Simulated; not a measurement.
# SiP5: from a guess to a relaxed structure, part 2 of 2

Aim: relax a trial structure of SiP5 and see where it ends.

DFT PBE, scalar-relativistic, plane waves, PAW. Earlier steps stand in the parts before.

## Step 4: Full relaxation

The end of the coarse run is made exact in the group found at a tolerance of 0.06 Å and reduced to its primitive cell.

Input file input.yaml:

```yaml
crystal:
  lattice:
    - [2.7456223787, 0.0, 0.0]
    - [-1.3728111893, 2.3777787291, 0.0]
    - [0.0, 0.0, 13.6290220089]
  atoms:
    - { symbol: Si, position: [0.0, 0.0, 0.0] }
    - { symbol: P, position: [0.6666666667, 0.3333333333, 0.8534106622] }
    - { symbol: P, position: [0.0, 0.0, 0.6576176801] }
    - { symbol: P, position: [0.6666666667, 0.3333333333, 0.5] }
    - { symbol: P, position: [0.0, 0.0, 0.3423823199] }
    - { symbol: P, position: [0.6666666667, 0.3333333333, 0.1465893378] }
basis:
  ecutwfc: 420
kpoints:
  mp_grid: { grid: [18, 18, 4] }
hamiltonian:
  xc: pbe
scf:
  occupations: { method: gaussian, width: 0.1 }
output:
  forces: true
  stress: true
  eigenvalues: true
relax:
  adjacent_minimum: "off"
  f_tol: 0.01
  max_steps: 80
  cell: { stress_tol: 0.05 }
```

Started as:

```console
> dft run input.yaml --threads 1 --pin off --max-ram 2560MiB --backend cpu --events-out ev --progress --plain --runs-dir out
```

Output:

```text
Warning: RAYON_NUM_THREADS=1 ignored (pool sized by the plan → 1); use --threads N
Engine: dft, x86_64-unknown-linux-gnu
Pseudopotentials: kind: paw
Pseudopotential: Si, paw, valence charge 4, recommended cutoff 420 eV (normal), Si.paw
Pseudopotential: P, paw, valence charge 5, recommended cutoff 420 eV (normal), P.paw
Functional definition: PBE
  parameter kappa = 0.804
  parameter beta = 0.06672455060314922
  exchange = pbe_x(kappa = kappa, mu = beta*pi^2/3)
  correlation = pbe_c(beta = beta)
Crystal: 6 atoms, lattice volume = 88.977 Å³
Basis set: ecut = 420 eV, 1731 PW (Γ), exchange–correlation on 40×40×192 points (8 copies of the dense FFT grid, shifted against one another)
Bands: 21, of which v1, the nominal top of the filled ones, is band 15 counted from 1 (14 counted from 0)
Symmetry: 12 space group operations
Space group: P-6m2 (ITA 187), of the structure as read, at distance tolerance 4.5e-5 Å
k-points: 111 of 1296 (time reversal used)
Non-local potential: Si, projectors of the file, l = 0: 2, l = 1: 2, l = 2: 2
Non-local potential: P, projectors of the file, l = 0: 2, l = 1: 2, l = 2: 2
PAW form: soft (Blöchl's): semilocal exchange-correlation on the pseudo side does not see the compensation charge
PAW one-centre angular grid: Si, 110 points (default); XC on 64 Gauss nodes
PAW one-centre angular grid: P, 110 points (default); XC on 64 Gauss nodes
Initial density: superposition of atomic densities (neutral atoms: chi_scale 0, normalization atom), corrected by the library's trained network
Initial wavefunctions: pseudopotential atomic-orbital guess
Functional: x = pbe(κ = 0.804, μ = 0.2195149727645171), c = pbe(β = 0.06672455060314922)
SCF iter   1: F=—  HF=-4409.856239 eV  |F-HF|=—  |Δ(HF+E_count)|=         —  Δρ=6.26e-3  dr2=6.86e-1  ethr=1.77e-3  ⟨swp⟩=7.8  Hψ=14504  notcnv=0
preconditioner: auto → none  [metal: Δε(μ)=0.011 eV  Ē_g=8.602 eV  σ=0.100 eV  W_gap=0.06  n_scr=8 (ndim 8)  ℏωp=21.2 eV  f_vac=0.000  D(μ)=2.49/eV (n_scr^D=8)  sad-step TF]
SCF iter   2: F=—  HF=-4409.853897 eV  |F-HF|=—  |Δ(HF+E_count)|=   2.34e-3  Δρ=5.38e-3  dr2=6.50e-1  ethr=1.77e-3  ⟨swp⟩=1.0  Hψ=3219  notcnv=0
SCF iter   3: F=—  HF=-4409.839139 eV  |F-HF|=—  |Δ(HF+E_count)|=   1.48e-2  Δρ=3.36e-3  dr2=2.32e-1  ethr=1.77e-3  ⟨swp⟩=1.8  Hψ=2522  notcnv=0
SCF iter   4: F=—  HF=-4409.829018 eV  |F-HF|=—  |Δ(HF+E_count)|=   1.01e-2  Δρ=1.39e-3  dr2=2.63e-2  ethr=8.00e-4  ⟨swp⟩=1.4  Hψ=3123  notcnv=0  defer=2
SCF iter   5: F=—  HF=-4409.827368 eV  |F-HF|=—  |Δ(HF+E_count)|=   1.65e-3  Δρ=4.22e-4  dr2=1.59e-3  ethr=9.06e-5  ⟨swp⟩=1.3  Hψ=2436  notcnv=0  defer=2
SCF iter   6: F=—  HF=-4409.827343 eV  |F-HF|=—  |Δ(HF+E_count)|=   2.47e-5  Δρ=1.07e-4  dr2=2.78e-5  ethr=5.48e-6  ⟨swp⟩=1.0  Hψ=2209  notcnv=0  defer=2
SCF iter   7: F=—  HF=-4409.827334 eV  |F-HF|=—  |Δ(HF+E_count)|=   8.44e-6  Δρ=3.36e-5  dr2=1.60e-6  ethr=9.59e-8  ⟨swp⟩=2.0  Hψ=3138  notcnv=0  defer=3
SCF iter   8: F=-4409.827335 eV  HF=-4409.827335 eV  |F-HF|=3.19e-8  |Δ(HF+E_count)|=   4.50e-7  Δρ=7.78e-6  dr2=2.15e-8  ethr=3.45e-10  ⟨swp⟩=6.5  Hψ=11826  notcnv=0
SCF 1 converged in 8 iterations: F = -4409.827335 eV  dr2 = 2.15e-8
relax step   1: F+E_penalty+E_count = -4409.82733489 eV  Δ(F+E_penalty+E_count) = +0.000e0 eV  max|allowed force component| = 1.185e-1 eV/Å  Δτ_max = 0.0000 Å  P = +0.574 GPa  Ω = 88.977 Å³  (8 SCF iters, dr2 threshold 1.00e-7 eV, accepted)
Crystal: 6 atoms, lattice volume = 90.648 Å³
Basis set: ecut = 420 eV, 1781 PW (Γ), exchange–correlation on 40×40×192 points (8 copies of the dense FFT grid, shifted against one another)
Initial density: handed on by an earlier stage of this run
Initial wavefunctions: those handed on with the density
iter 1 solved again at ethr=2.96e-4 eV; its pass at ethr=3.10e-3 eV (dr2=8.59e-2 eV) is discarded
SCF iter   1: F=—  HF=-4409.861562 eV  |F-HF|=—  |Δ(HF+E_count)|=         —  Δρ=2.72e-3  dr2=9.10e-2  ethr=2.96e-4  ⟨swp⟩=1.0  Hψ=15196  notcnv=0
preconditioner: auto → Kerker (q_TF=auto, 2.256 Å⁻¹)  [metal: Δε(μ)=0.009 eV  Ē_g=8.575 eV  σ=0.100 eV  W_gap=0.05  n_scr=10 (ndim 8)  ℏωp=21.0 eV  f_vac=0.000  D(μ)=1.97/eV (n_scr^D=8)]
SCF iter   2: F=—  HF=-4409.858245 eV  |F-HF|=—  |Δ(HF+E_count)|=   3.32e-3  Δρ=1.34e-3  dr2=1.61e-2  ethr=2.96e-4  ⟨swp⟩=1.0  Hψ=2331  notcnv=0
SCF iter   3: F=—  HF=-4409.857417 eV  |F-HF|=—  |Δ(HF+E_count)|=   8.28e-4  Δρ=2.65e-4  dr2=1.68e-4  ethr=5.57e-5  ⟨swp⟩=1.0  Hψ=2331  notcnv=0
SCF iter   4: F=—  HF=-4409.857390 eV  |F-HF|=—  |Δ(HF+E_count)|=   2.77e-5  Δρ=5.86e-5  dr2=5.42e-6  ethr=5.79e-7  ⟨swp⟩=1.3  Hψ=2661  notcnv=0
SCF iter   5: F=—  HF=-4409.857389 eV  |F-HF|=—  |Δ(HF+E_count)|=   7.16e-7  Δρ=1.22e-5  dr2=7.63e-7  ethr=2.07e-9  ⟨swp⟩=6.9  Hψ=11475  notcnv=0
SCF iter   6: F=-4409.857389 eV  HF=-4409.857389 eV  |F-HF|=9.16e-9  |Δ(HF+E_count)|=   7.02e-8  Δρ=4.35e-6  dr2=2.39e-8  ethr=2.07e-9  ⟨swp⟩=4.0  Hψ=6953  notcnv=0
SCF 2 converged in 6 iterations: F = -4409.857389 eV  dr2 = 2.39e-8
relax step   2: F+E_penalty+E_count = -4409.85738882 eV  Δ(F+E_penalty+E_count) = -3.005e-2 eV  max|allowed force component| = 1.264e-1 eV/Å  Δτ_max = 0.0590 Å  P = -0.076 GPa  Ω = 90.648 Å³  energy of the carried Pulay correction = -2.961e-4 eV  (6 SCF iters, dr2 threshold 6.00e-7 eV, accepted)
Crystal: 6 atoms, lattice volume = 90.829 Å³
Basis set: ecut = 420 eV, 1793 PW (Γ), exchange–correlation on 40×40×192 points (8 copies of the dense FFT grid, shifted against one another)
iter 1 solved again at ethr=1.45e-5 eV; its pass at ethr=3.10e-3 eV (dr2=4.19e-3 eV) is discarded
SCF iter   1: F=—  HF=-4409.865893 eV  |F-HF|=—  |Δ(HF+E_count)|=         —  Δρ=2.00e-3  dr2=4.24e-3  ethr=1.45e-5  ⟨swp⟩=1.7  Hψ=15693  notcnv=0
preconditioner: auto → Kerker (q_TF=auto, 2.256 Å⁻¹)  [metal: Δε(μ)=0.008 eV  Ē_g=8.625 eV  σ=0.100 eV  W_gap=0.05  n_scr=10 (ndim 8)  ℏωp=21.0 eV  f_vac=0.000  D(μ)=2.07/eV (n_scr^D=8)]
SCF iter   2: F=—  HF=-4409.865303 eV  |F-HF|=—  |Δ(HF+E_count)|=   5.90e-4  Δρ=1.20e-3  dr2=1.43e-3  ethr=1.45e-5  ⟨swp⟩=1.0  Hψ=2331  notcnv=0
SCF iter   3: F=—  HF=-4409.864993 eV  |F-HF|=—  |Δ(HF+E_count)|=   3.10e-4  Δρ=9.83e-5  dr2=1.15e-5  ethr=4.92e-6  ⟨swp⟩=2.1  Hψ=3577  notcnv=0
SCF iter   4: F=—  HF=-4409.864994 eV  |F-HF|=—  |Δ(HF+E_count)|=   3.46e-7  Δρ=3.15e-5  dr2=1.00e-6  ethr=3.98e-8  ⟨swp⟩=2.3  Hψ=3820  notcnv=0
SCF iter   5: F=-4409.864994 eV  HF=-4409.864994 eV  |F-HF|=3.85e-8  |Δ(HF+E_count)|=   1.26e-7  Δρ=6.08e-6  dr2=8.37e-8  ethr=2.07e-9  ⟨swp⟩=5.6  Hψ=10510  notcnv=0
SCF 3 converged in 5 iterations: F = -4409.864994 eV  dr2 = 8.37e-8
relax step   3: F+E_penalty+E_count = -4409.86499389 eV  Δ(F+E_penalty+E_count) = -7.605e-3 eV  max|allowed force component| = 5.201e-2 eV/Å  Δτ_max = 0.0384 Å  P = -0.096 GPa  Ω = 90.829 Å³  energy of the carried Pulay correction = -3.278e-4 eV  (5 SCF iters, dr2 threshold 6.00e-7 eV, accepted)
[... 8 lines left out ...]
relax step   4: F+E_penalty+E_count = -4409.86722051 eV  Δ(F+E_penalty+E_count) = -2.227e-3 eV  max|allowed force component| = 1.367e-2 eV/Å  Δτ_max = 0.0193 Å  P = -0.103 GPa  Ω = 90.484 Å³  energy of the carried Pulay correction = -2.672e-4 eV  (4 SCF iters, dr2 threshold 4.98e-7 eV, accepted)
[... 9 lines left out ...]
relax step   5: F+E_penalty+E_count = -4409.86715827 eV  Δ(F+E_penalty+E_count) = +6.224e-5 eV  max|allowed force component| = 1.961e-2 eV/Å  Δτ_max = 0.0078 Å  P = -0.100 GPa  Ω = 90.473 Å³  energy of the carried Pulay correction = -2.653e-4 eV  (5 SCF iters, dr2 threshold 4.27e-8 eV, rejected (line search))
[... 11 lines left out ...]
relax step   6: F+E_penalty+E_count = -4409.86737584 eV  Δ(F+E_penalty+E_count) = -1.553e-4 eV  max|allowed force component| = 5.732e-3 eV/Å  Δτ_max = 0.0038 Å  P = -0.007 GPa  Ω = 90.359 Å³  energy of the carried Pulay correction = -2.453e-4 eV  (7 SCF iters, accepted)
[... 10 lines left out ...]
relax step   7: F+E_penalty+E_count = -4409.86799164 eV  Δ(F+E_penalty+E_count) = -6.158e-4 eV  max|allowed force component| = 5.736e-3 eV/Å  Δτ_max = 0.0000 Å  P = +0.008 GPa  Ω = 90.359 Å³  stress off target by 5.85e-2 GPa  SCF on the basis re-selected at this cell (its energy is not comparable with the rows above)  (5 SCF iters)
[... 9 lines left out ...]
relax step   8: F+E_penalty+E_count = -4409.86800747 eV  Δ(F+E_penalty+E_count) = -1.583e-5 eV  max|allowed force component| = 8.999e-4 eV/Å  Δτ_max = 0.0015 Å  P = +0.001 GPa  Ω = 90.358 Å³  energy of the carried Pulay correction = -1.191e-7 eV  (4 SCF iters, dr2 threshold 8.56e-9 eV, accepted)
iter 1 solved again at ethr=6.87e-7 eV; its pass at ethr=3.10e-3 eV (dr2=1.99e-4 eV) is discarded
SCF iter   1: F=—  HF=-4409.868011 eV  |F-HF|=—  |Δ(HF+E_count)|=         —  Δρ=1.44e-6  dr2=2.58e-9  ethr=6.87e-7  ⟨swp⟩=3.0  Hψ=20730  notcnv=0
eigensolver tolerance schedule: the retry pair's looser diagonalisation over-reported the residual by 77276.31 of it (diagonalisation noise at an unbounded share of the residual, at the tolerance the schedule requests for it); recorded, not acted on — ethr = c·dr2/N_el stays at c = 1.0e-1
preconditioner: auto → Kerker (q_TF=auto, 2.258 Å⁻¹)  [metal: Δε(μ)=0.051 eV  Ē_g=8.625 eV  σ=0.100 eV  W_gap=0.28  n_scr=10 (ndim 8)  ℏωp=21.0 eV  f_vac=0.000  D(μ)=1.88/eV (n_scr^D=8)]
SCF iter   2: F=—  HF=-4409.868006 eV  |F-HF|=—  |Δ(HF+E_count)|=   4.73e-6  Δρ=8.67e-7  dr2=9.65e-10  ethr=8.90e-12  ⟨swp⟩=3.5  Hψ=5814  notcnv=0
SCF iter   3: F=—  HF=-4409.868006 eV  |F-HF|=—  |Δ(HF+E_count)|=  2.18e-11  Δρ=5.03e-7  dr2=4.09e-10  ethr=3.33e-12  ⟨swp⟩=1.0  Hψ=2331  notcnv=0
SCF iter   4: F=-4409.868006 eV  HF=-4409.868006 eV  |F-HF|=1.64e-11  |Δ(HF+E_count)|=  3.64e-12  Δρ=1.20e-7  dr2=2.39e-11  ethr=1.00e-12  ⟨swp⟩=4.1  Hψ=10527  notcnv=0
SCF 9 converged in 4 iterations: F = -4409.868006 eV  dr2 = 2.39e-11
relax step   9: F+E_penalty+E_count = -4409.86800604 eV  Δ(F+E_penalty+E_count) = +1.430e-6 eV  max|allowed force component| = 9.014e-4 eV/Å  Δτ_max = 0.0000 Å  P = +0.001 GPa  Ω = 90.358 Å³  stress off target by 2.33e-3 GPa  SCF on the basis re-selected at this cell (its energy is not comparable with the rows above)  (4 SCF iters)
basis re-selected at this cell: Δ(F+E_penalty+E_count) = +1.430e-6 eV, ΔP = -0.000 GPa vs the last step (what re-selecting the basis moved, of the pressure what is left beyond the Pulay correction that the steps carried, after the strain that the cell walked since its last selection, with what the two solves' SCF thresholds leave and, on support functions, any second-order correction that the steps lacked; it is no measure of the basis error at this ecutwfc). This SCF's stress stands 2.33e-3 GPa from its target on what of the cell is left free (relax.cell.stress_tol is 5.00e-2 GPa) and its largest allowed force component is 9.01e-4 eV/Å (relax.f_tol is 1.00e-2 eV/Å): within both
SCF converged after 4 iterations
Free energy (F): -4409.868006 eV
Harris-Foulkes:  -4409.868006 eV  (|F-HF|=1.64e-11)
Internal energy: -4409.858630 eV  (E = F + TS)
E sigma→0 (E₀):  -4409.863318 eV
Entropy (-TS):   -0.009376 eV (-1.563 meV/atom)
Fermi energy:    10.446359 eV
--- Per-component energies (eV) ---
  E_band       = 120.181700
  E_kinetic    = 388.044565
  E_local      = -158.017922  (includes V_loc(G=0)·N_el)
  E_nonlocal   = 193.068177
  E_hartree    = 43.224190
  E_xc         = -361.861027
  E_vxc        = -350.249683  (∫ρ·V_xc dr)
  E_paw        = -3358.146568  (= ΣΔE_a)
  E_vpaw       = -39.111826  (= ΣTr[D̂ρ^β])
  E_aug_tail   = 0.000026  (compensation charges beyond the density's cutoff)
  E_ewald      = -1156.170069
  E_smearing   = -0.009376  (= −TS)
  E_closure    = -0.000000  (closes the sum)
  Σ components = -4409.868006   (vs F -4409.868006, Δ=0.00e0)
--- Forces (eV/Å), atoms counted from 1 ---
  atom   1  Si    -0.00000000     0.00000000     0.00000000
  atom   2  P     -0.00000000    -0.00000000    -0.00090139
  atom   3  P      0.00000000     0.00000000    -0.00061874
  atom   4  P      0.00000000    -0.00000000     0.00000000
  atom   5  P      0.00000000     0.00000000     0.00061874
  atom   6  P     -0.00000000    -0.00000000     0.00090139
  max |Σ_I F_I| component: 1.90e-16 eV/Å
--- Stress (GPa, compression-positive) ---
        0.002333       0.000000       0.000000
        0.000000       0.002333       0.000000
        0.000000       0.000000      -0.001206
  P = ⅓ Tr σ = 0.0012 GPa (0.012 kbar)
--- Band table (eV; the first three rows and the last of 111) ---
  k-point 0: bands = ["-5.8658", "-5.1301", "-4.2932", "-3.5680", "-1.4804", "0.4263", "3.0686", "5.7682", "7.4167", "11.4117", "13.3410", "15.3603", "15.3603", "16.1031", "16.1031", "16.3836", "16.3836", "16.6367", "16.6367", "17.0683", "17.0683"]
  k-point 1: bands = ["-5.8618", "-5.1566", "-4.1899", "-3.6853", "-1.3647", "0.2561", "3.4012", "5.1558", "8.1166", "10.6421", "14.0822", "15.3610", "15.3610", "16.0890", "16.0890", "16.4235", "16.4235", "16.6065", "16.6065", "17.0718", "17.0718"]
  k-point 2: bands = ["-5.8578", "-5.1809", "-3.9810", "-3.9078", "-1.2344", "0.0799", "4.0565", "4.3420", "9.1417", "9.5717", "14.8623", "15.3616", "15.3616", "16.0767", "16.0767", "16.3890", "16.4822", "16.4822", "16.5558", "16.5558", "17.0751"]
  k-point 110: bands = ["1.4569", "1.7080", "1.7375", "2.5515", "2.5769", "3.7841", "4.2423", "4.6196", "4.8391", "4.9823", "5.8552", "5.9772", "6.3359", "7.0659", "7.2742", "8.1258", "8.8382", "9.1789", "10.3178", "10.7379", "11.6568"]
--- Relaxed structure (7 steps of the walk, 6 accepted, 2 SCFs on fresh bases) ---
  F+E_penalty+E_count = -4409.86800604 eV   max|allowed force component| = 9.014e-4 eV/Å   (the final SCF, on the basis selected at the relaxed cell)
  cell:  # Å, volume = 90.3584 Å³
    - [2.7197509247271463, -2.8595442246711916e-11, 0.0]
    - [-1.3598754623388087, 2.355373392794225, 0.0]
    - [0.0, 0.0, 14.105212606817718]
  atoms:
    - { symbol: Si, position: [-2.7755575615628898e-17, -4.2280445133336885e-32, -1.0606798460691707e-19] }
    - { symbol: P, position: [0.6666666666666665, 0.33333333333333337, 0.8532512196715115] }
    - { symbol: P, position: [-2.7755575615628926e-17, 3.504471122796802e-32, 0.6522758747885408] }
    - { symbol: P, position: [0.6666666666666665, 0.33333333333333337, 0.5] }
    - { symbol: P, position: [-2.7755575615628957e-17, 1.2797529369413377e-32, 0.34772412521145923] }
    - { symbol: P, position: [0.6666666666666665, 0.33333333333333337, 0.14674878032848832] }
```

Run time: 7.2 min. Hardware: 1 thread of Intel Xeon at 2.50GHz (Skylake/Cascade Lake), shared host; peak memory 0.48 GiB.

Relaxation path:

| step | E - E(step 1) (eV/cell) | largest force component (eV/Å) | pressure (GPa) | volume (Å³) |
| --- | --- | --- | --- | --- |
| 1 | 0.0000 | 0.1185 | 0.57 | 88.98 |
| 2 | -0.0301 | 0.1264 | -0.08 | 90.65 |
| 3 | -0.0377 | 0.0520 | -0.10 | 90.83 |
| 4 | -0.0399 | 0.0137 | -0.10 | 90.48 |
| 5 | -0.0398 | 0.0196 | -0.10 | 90.47 |
| 6 | -0.0400 | 0.0057 | -0.01 | 90.36 |
| 7 | -0.0407 | 0.0057 | 0.01 | 90.36 |
| 8 | -0.0407 | 0.0009 | 0.00 | 90.36 |
| 9 | -0.0407 | 0.0009 | 0.00 | 90.36 |

Step 1 is the start. Steps 7, 9 each repeat the geometry before them on a plane-wave basis chosen anew, so the energy can jump there without any move. Step 5 was tried and not accepted.

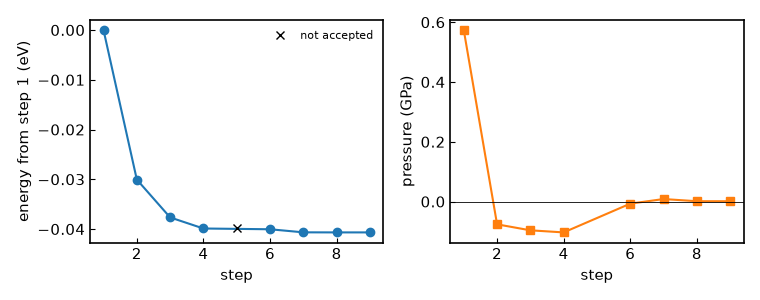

Energy and pressure along the relaxation.

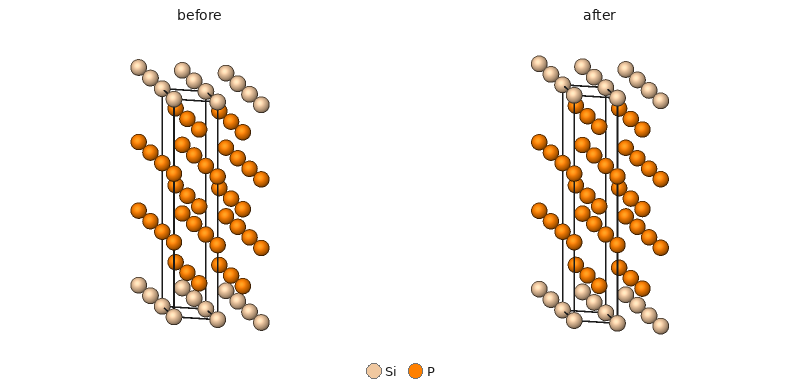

The structure before (left) and after (right) the relaxation, drawn at the same scale.

|  | before | after | change |
| --- | --- | --- | --- |
| a (Å) | 2.746 | 2.720 | -0.9 % |
| b (Å) | 2.746 | 2.720 | -0.9 % |
| c (Å) | 13.629 | 14.105 | +3.5 % |
| volume (Å³/atom) | 14.83 | 15.06 | +1.6 % |
| shortest distance (Å) | 2.550 | 2.598 | +1.9 % |
| space group (0.01 Å) | P-6m2 | P-6m2 | same |

The run keeps the 12 symmetry operations of the start, so it could not have lowered the symmetry.

## Step 5: Changed: ecutrho_ratio 6, scf.algorithm density_mixing

Input file input.yaml:

```yaml
crystal:
  lattice:
    - [2.7197509247, 0.0, 0.0]
    - [-1.3598754623, 2.3553733928, 0.0]
    - [0.0, 0.0, 14.1052126068]
  atoms:
    - { symbol: Si, position: [0.0, 0.0, 0.0] }
    - { symbol: P, position: [0.6666666667, 0.3333333333, 0.8532512197] }
    - { symbol: P, position: [0.0, 0.0, 0.6522758748] }
    - { symbol: P, position: [0.6666666667, 0.3333333333, 0.5] }
    - { symbol: P, position: [0.0, 0.0, 0.3477241252] }
    - { symbol: P, position: [0.6666666667, 0.3333333333, 0.1467487803] }
basis:
  ecutwfc: 420
  ecutrho_ratio: 6
kpoints:
  mp_grid: { grid: [18, 18, 4] }
hamiltonian:
  xc: pbe
scf:
  occupations: { method: gaussian, width: 0.1 }
  algorithm: density_mixing
output:
  forces: true
  eigenvalues: true
  stress: true
```

Started as:

```console
> dft run input.yaml --threads 1 --pin off --max-ram 2560MiB --backend cpu --events-out ev --progress --plain --runs-dir out
```

Output, shortened:

```text
Warning: RAYON_NUM_THREADS=1 ignored (pool sized by the plan → 1); use --threads N
[...]
Pseudopotentials: kind: paw
Pseudopotential: Si, paw, valence charge 4, recommended cutoff 420 eV (normal), Si.paw
Pseudopotential: P, paw, valence charge 5, recommended cutoff 420 eV (normal), P.paw
Functional definition: PBE
[...]
Crystal: 6 atoms, lattice volume = 90.358 Å³
Basis set: ecut = 420 eV, 1793 PW (Γ), exchange–correlation on 48×48×240 points (8 copies of the dense FFT grid, shifted against one another)
Bands: 21, of which v1, the nominal top of the filled ones, is band 15 counted from 1 (14 counted from 0)
Symmetry: 12 space group operations
Space group: P-6m2 (ITA 187), of the structure as read, at distance tolerance 4.5e-5 Å
k-points: 111 of 1296 (time reversal used)
[...]
SCF converged after 7 iterations
Free energy (F): -4409.868006 eV
[...]
E sigma→0 (E₀):  -4409.863318 eV
Entropy (-TS):   -0.009376 eV (-1.563 meV/atom)
Fermi energy:    10.446363 eV
[...]
--- Forces (eV/Å), atoms counted from 1 ---
  atom   1  Si     0.00000000    -0.00000000     0.00000000
  atom   2  P      0.00000000    -0.00000000    -0.00090447
  atom   3  P      0.00000000    -0.00000000    -0.00062093
  atom   4  P     -0.00000000     0.00000000     0.00000000
  atom   5  P      0.00000000    -0.00000000     0.00062093
  atom   6  P      0.00000000     0.00000000     0.00090447
[...]
--- Stress (GPa, compression-positive) ---
        0.002370       0.000000       0.000000
        0.000000       0.002370       0.000000
        0.000000       0.000000      -0.001187
  P = ⅓ Tr σ = 0.0012 GPa (0.012 kbar)
--- Band table (eV; the first three rows and the last of 111) ---
  k-point 0: bands = ["-5.8658", "-5.1301", "-4.2932", "-3.5680", "-1.4804", "0.4263", "3.0686", "5.7682", "7.4167", "11.4117", "13.3410", "15.3603", "15.3603", "16.1032", "16.1032", "16.3836", "16.3836", "16.6367", "16.6367", "17.0683", "17.0683"]
[...]
```

Run time: 38 s. Hardware: 1 thread of Intel Xeon at 2.50GHz (Skylake/Cascade Lake), shared host; peak memory 0.47 GiB.

```
    run     ending  energy change  pressure (GPa)  gap (eV)  force (eV/Å)  cycles     time
 step 4  converged              0             0.0      0.00          0.00       -  7.2 min
variant  converged   0.0 meV/atom             0.0      0.00          0.00       7     38 s
```

Changing the numerical grids and solver hardly moves the energy: 0.0 meV/atom.

## Step 6: Results

This closing draws on all 2 parts. Changes of volume or cell count from the first structure of part 1.

| quantity | value |
| --- | --- |
| symmetry at the end (tolerance 0.05 Å) | space group P-6m2 (No. 187) |
| conventional cell | a = 2.720 Å, b = 2.720 Å, c = 14.105 Å, α = 90.00°, β = 90.00°, γ = 120.00° |
| volume | 15.06 Å³/atom |
| energy over the elements, black P | +0.72 eV/atom |
| gap on the mesh | none (metal) |

The space group P-6m2 (No. 187) is kept, and the volume per atom shrinks by 16.4 % from the first guess. With a positive formation energy it can't be a ground state. No finished test with a distortion of lower symmetry is shown, so the end may be a saddle point.
